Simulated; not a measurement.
**Single-point calculation, with input and output: CH₃FOSi**

The run: single-point calculation of CH₃FOSi. Method and program: RKS r2SCAN-D4/def2-TZVPPD.

The geometry: rigid move from PBE0-D4/def2-TZVP.

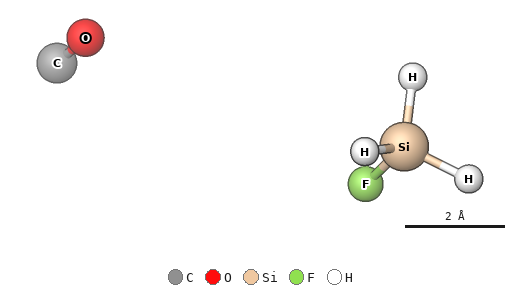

Figure 1. The structure (ball-and-stick view, seen at a tilt). Bond lengths as drawn: C–O 1.12 Å, F–Si 1.60 Å and H–Si 1.48 Å.

### Input
```yaml
crystal:
  periodic: [false, false, false]
  atoms:
    - {symbol: C, position_ang: [-0.345327, -0.318759, -3.044409]}
    - {symbol: O, position_ang: [0.442648, 0.169724, -2.409082]}
    - {symbol: Si, position_ang: [-0.052060, 0.145977, 4.659400]}
    - {symbol: F, position_ang: [-1.194559, -0.574644, 3.799065]}
    - {symbol: H, position_ang: [-0.395516, -0.000792, 6.093476]}
    - {symbol: H, position_ang: [-0.012619, 1.576392, 4.276650]}
    - {symbol: H, position_ang: [1.240895, -0.512971, 4.362441]}
basis:
  gaussian: {orbitals: "def2-TZVPPD.json"}
hamiltonian: {xc: r2scan, dispersion: d4}
```

Launched with:
```bash
dft run in.yaml --threads 4 --pin off --events-out ev --progress --plain --max-ram 9574MiB
```

### Output
```
Functional definition: r2SCAN
  name "r2SCAN"
  cite "Furness, Kaplan, Ning, Perdew & Sun, J. Phys. Chem. Lett. 11, 8208 (2020) doi:10.1021/acs.jpclett.0c02405"
  cite "Furness, Kaplan, Ning, Perdew & Sun, J. Phys. Chem. Lett. 11, 9248 (2020) doi:10.1021/acs.jpclett.0c03077"
  parent r2scan
  parameter k0 = 0.174
  parameter k1 = 0.065
  parameter a1 = 4.9479
  exchange = r2scan_x(k0 = k0, k1 = k1, a1 = a1)
  correlation = r2scan_c
1037 factors; their error is unknown
mean field evaluation 1: about -13723.9595 eV, gradient 4.8e1 eV
mean field evaluation 2: about -13714.0703 eV, gradient 9.2e1 eV
mean field evaluation 4: about -13727.2845 eV, gradient 7.8e0 eV
mean field evaluation 8: about -13727.3776 eV, gradient 2.8e-2 eV
mean field evaluation 16: about -13727.3609 eV, gradient 6.7e-5 eV
mean field -13727.36092901 eV, -504.4712094017 hartree, gradient 6.7e-5 eV, S^2 0.000000; 0 other end points of the search recorded, 0 dependent functions left out
reference -13727.36095174 eV, -504.4712102368 hartree; 20, 20 occupied and 196, 196 virtual orbitals, 1037 factors
Total energy: -13727.37407240 eV, -504.4716924123 hartree
```

### Results in brief

```tsv
quantity	value
outcome	converged
total energy	−13727.3741 eV
mean-field energy	−13727.3610 eV
dispersion energy	−0.0131 eV
SCF solution under orbital rotations	stable
hardware	4 threads of Intel Xeon @ 2.50GHz, 31 GiB of memory available, shared host
wall time	1.8 s (CPU time 5.8 s)
peak memory	0.44 GiB
```
